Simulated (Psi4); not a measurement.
# CCSD(T)/def2-SVP (sweep point 4) run of H2O (SMILES O)

What is the energy change on altering one bond length of H2O at CCSD(T)/def2-SVP (sweep point 4)? 

Program for the calculation: Psi4 1.11.

**What is known from experiment.**

The water molecule has been measured as vapour, isolated in solid neon, and enclosed singly in $\mathrm{C_{60}}$, where the cage alters its properties.

Infrared absorption of solid $\mathrm{H_2O@C_{60}}$ at 5 K puts the bending fundamental $\nu_2$ at $1569.2\ \mathrm{cm^{-1}}$ for ortho and $1571.0\ \mathrm{cm^{-1}}$ for para water, and the symmetric stretch $\nu_1$ at $3573.2$ and $3573.7\ \mathrm{cm^{-1}}$ respectively [2]. The antisymmetric stretch $\nu_3$, an average of two rovibrational lines, is $3659.6\ \mathrm{cm^{-1}}$ [2]. Combination bands lie at $5205.2$ ($\nu_2+\nu_3$), $6716.6$ ($2\nu_2+\nu_3$, 10 K) and $7065.8\ \mathrm{cm^{-1}}$ ($\nu_1+\nu_3$) [2]. The overtones $2\nu_2$, $3105.5\ \mathrm{cm^{-1}}$ at 10 K, and $2\nu_1$, $7027.0\ \mathrm{cm^{-1}}$, are estimates from para lines less their rotational energy [2]. Relative to free water, the cage lowers the bend and its overtone by 1.6% and the other frequencies by about 2.4% [2]. In solid neon at 6.5 K, a water band in the bending region appears at $1595.9\ \mathrm{cm^{-1}}$ [3]. Anharmonicity places the fundamentals of free water below its harmonic wavenumbers, by roughly $180\ \mathrm{cm^{-1}}$ for the stretches and $50\ \mathrm{cm^{-1}}$ for the bend, and the cage shift is additional.

The caged molecule also absorbs at $110\ \mathrm{cm^{-1}}$ through quantised motion of its centre of mass [2]. Fitted ground-state rotational constants, which absorb translation–rotation coupling, are $A=24.15\pm0.17$, $B=15.3\pm0.8$ and $C=8.48\pm0.07\ \mathrm{cm^{-1}}$ [2]. The dipole moment is $0.50\pm0.05$ D from infrared intensities, against $0.51\pm0.05$ D from earlier dielectric measurements [2]. Both are about a quarter of the free-molecule value, a reduction ascribed to the opposing dipole induced in the cage [2].

For $\mathrm{H_2{}^{17}O}$ vapour at 0.1–0.3 Pa, Lamb-dip spectroscopy gives $216698971.73\pm0.02$ MHz for the $1_{11}\leftarrow0_{00}$ line of the $(200)\leftarrow(000)$ overtone, with hyperfine structure removed [4]. This is a single rovibrational line, not the band origin. The $^{17}\mathrm{O}$ quadrupole coupling constants in the excited (200) state are $\chi_{aa}=-8.86\pm0.09$ and $\chi_{bb}=-1.86\pm0.14$ MHz, with $3\sigma$ uncertainties [4].

Electron impact gives an appearance energy of $12.6\pm0.5$ eV for $\mathrm{H_2O^+}$, measured on residual water from a copper carboxylate sample [5]. Emission from excited $\mathrm{H_2O^+}$ in high bending levels begins at $15.8\pm0.3$ eV, compared with an earlier $15.0\pm0.5$ eV [1]; these are not lowest ionisation energies.

Dissociation to $\mathrm{OH}(A\,^2\Sigma^+)$ has an emission threshold of $9.4\pm0.3$ eV, just above the thermochemical minimum, while an earlier measurement gave $9.0\pm0.3$ eV [1]. The two agree within their uncertainties. Balmer-$\alpha$ emission from the hydrogen fragment starts at $17.74\pm0.3$ eV, and emission from $\mathrm{OH^+}(A\,^3\Pi)$ at about $23.0\pm0.3$ eV [1]. The latter exceeds its thermochemical minimum by more than 1 eV, so it is better read as an onset of detectable emission than as a reaction energy.

Sources

[1] "Diagnostics of collisions between electrons and water molecules in near-ultraviolet and visible wavelengths" (2019, arXiv:1909.08878)
[2] "Infrared spectroscopy of endohedral water in C$_{60}$" (2021, arXiv:2102.06389)
[3] "Separate silicate and carbonaceous solids formed from mixed atomic and molecular species diffusing in neon ice" (2020, arXiv:2002.10728)
[4] "Hyperfine-Resolved Near-Infrared Spectra of H217O" (2021, doi:10.1021/acs.jpca.1c05681)
[5] "Electron interaction with copper(II) carboxylate compounds" (2018, doi:10.3762/bjnano.9.38)

The runs below aren't set against these values.

## Step 1: The system as given

H2O: 3 atoms, total charge 0, spin state singlet. As SMILES, `O`. The shape is that of a PBE0-D4/def2-TZVP optimisation.

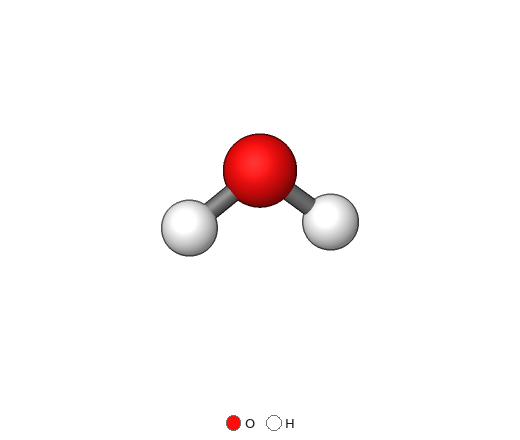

Viewed from a chosen angle; oxygen red, hydrogen white.

## Step 2: The energy at CCSD(T)/def2-SVP (sweep point 4)

File h2o.in:

```
memory 1.6 GB

molecule mol {
  0 1
  O     -0.302700     0.200200    -0.140600
  H      0.466500     0.548400     0.315300
  H     -0.163800    -0.748600    -0.174700
  symmetry c1
}

set puream true
set scf_type pk
set num_frozen_docc 1

energy("ccsd(t)/def2-SVP")
print_variables()
```

Launch:

```sh
$ psi4 -i h2o.in -o h2o.out -n 1
```

h2o.out:

```text
[...]
  Running in c1 symmetry.
[...]
  Nuclear repulsion =    9.171300754468179
[...]
  Multiplicity = 1
[...]
  Nalpha       = 5
  Nbeta        = 5
[...]
    Number of basis functions: 24
[...]
   @RHF iter   1:   -75.88780072171210   -4.34027e-01   1.73705e-02 DIIS/ADIIS
[...]
   @RHF iter  10:   -75.96087830028492   -7.10543e-13   2.75377e-09 DIIS
[...]
    Orbital Energies [Eh]
    ---------------------
    Doubly Occupied:
       1A    -20.545813     2A     -1.317282     3A     -0.703412
       4A     -0.566694     5A     -0.497711
[...]
  @RHF Final Energy:   -75.96087830028492
   => Energetics <=
    Nuclear Repulsion Energy =              9.1713007544681791
    One-Electron Energy =                -123.0025340644321261
    Two-Electron Energy =                  37.8703550096790238
    Total Energy =                        -75.9608783002849179
[...]
 Multipole Moments:
 ------------------------------------------------------------------------------------
     Multipole            Electronic (a.u.)      Nuclear  (a.u.)        Total (a.u.)
 ------------------------------------------------------------------------------------
 L = 1.  Multiply by 2.5417464519 to convert [e a0] to [Debye]
 Dipole X            :         -0.1156510            0.8318109            0.7161599
 Dipole Y            :          0.0698428           -0.5024246           -0.4325818
 Dipole Z            :          0.0000000            0.0000000            0.0000000
 Magnitude           :                                                    0.8366672
[...]
      * MP2 total energy                      =  -76.162080568123827
[...]
      * CCSD total energy                     =  -76.171695796998421
[...]
      * CCSD(T) total energy                  =  -76.174679562655513
[...]
```

Wall time 3.3 s (1 thread of Intel Xeon Platinum 8488C (Sapphire Rapids), shared host); peak memory 0.19 GiB.

## Step 3: The distorted shape at the same level

File h2o.in:

```
memory 1.6 GB

molecule {
  0 1
  O     -0.330477     0.389937    -0.133781
  H      0.438723     0.738137     0.322119
  H     -0.163800    -0.748600    -0.174700
  units angstrom
  symmetry c1
}

set {
  puream true
  scf_type pk
  num_frozen_docc 1
}

energy_value = energy('ccsd(t)/def2-SVP')
print_variables()
```

Launch:

```sh
$ psi4 -n 1 h2o.in h2o.out
```

h2o.out:

```text
[...]
  Running in c1 symmetry.
[...]
  Nuclear repulsion =    8.403692091044611
[...]
  Multiplicity = 1
[...]
  Nalpha       = 5
  Nbeta        = 5
[...]
    Number of basis functions: 24
[...]
   @RHF iter   1:   -75.84527457176459   -5.28596e-01   1.77886e-02 DIIS/ADIIS
[...]
   @RHF iter  11:   -75.92987309267528   -3.69482e-13   5.40368e-09 DIIS
[...]
    Orbital Energies [Eh]
    ---------------------
    Doubly Occupied:
       1A    -20.559743     2A     -1.281104     3A     -0.659849
       4A     -0.545858     5A     -0.492977
[...]
  @RHF Final Energy:   -75.92987309267528
   => Energetics <=
    Nuclear Repulsion Energy =              8.4036920910446113
    One-Electron Energy =                -121.5880687708003336
    Two-Electron Energy =                  37.2545035870804497
    Total Energy =                        -75.9298730926752796
[...]
 Multipole Moments:
 ------------------------------------------------------------------------------------
     Multipole            Electronic (a.u.)      Nuclear  (a.u.)        Total (a.u.)
 ------------------------------------------------------------------------------------
 L = 1.  Multiply by 2.5417464519 to convert [e a0] to [Debye]
 Dipole X            :         -0.1288365            0.8494489            0.7206124
 Dipole Y            :          0.1695348           -0.6611468           -0.4916120
 Dipole Z            :          0.0000000           -0.0000000            0.0000000
 Magnitude           :                                                    0.8723328
[...]
      * MP2 total energy                      =  -76.137660550637833
[...]
      * CCSD total energy                     =  -76.147653880082075
[...]
      * CCSD(T) total energy                  =  -76.151173774145008
[...]
```

It took 3.3 s on 1 thread of Intel Xeon Platinum 8488C (Sapphire Rapids), shared host; peak memory 0.19 GiB.

## Step 4: Summary of results

At CCSD(T)/def2-SVP (sweep point 4), 1 core orbital frozen:

| quantity | value |
| --- | --- |
| first shape: total energy | -76.17468 Eh |
| first shape: HOMO energy (Hartree–Fock orbitals) | -13.54 eV |
| first shape: LUMO energy (Hartree–Fock orbitals) | 4.79 eV |
| first shape: HOMO–LUMO gap (Hartree–Fock orbitals) | 18.33 eV |
| first shape: correlation energy (1 core orbital frozen) | -213.8 mEh |
| first shape: (T) correction | -2.98 mEh |
| first shape: T1 diagnostic | 0.006 |
| distorted shape: total energy | -76.15117 Eh |
| distorted shape: HOMO energy (Hartree–Fock orbitals) | -13.41 eV |
| distorted shape: LUMO energy (Hartree–Fock orbitals) | 4.16 eV |
| distorted shape: HOMO–LUMO gap (Hartree–Fock orbitals) | 17.57 eV |
| distorted shape: correlation energy (1 core orbital frozen) | -221.3 mEh |
| distorted shape: (T) correction | -3.52 mEh |
| distorted shape: T1 diagnostic | 0.008 |
| energy change with the O1–H3 bond stretched from 0.960 to 1.151 Å | 0.640 eV |

**Reading.** With the O1–H3 bond stretched from 0.960 to 1.151 Å the energy rises by 0.64 eV (14.8 kcal/mol). The first shape isn't relaxed at this level, so the change isn't measured from a minimum. The triples (first shape) make up 1.4 % of the correlation energy. The triples (distorted shape) make up 1.6 % of the correlation energy.
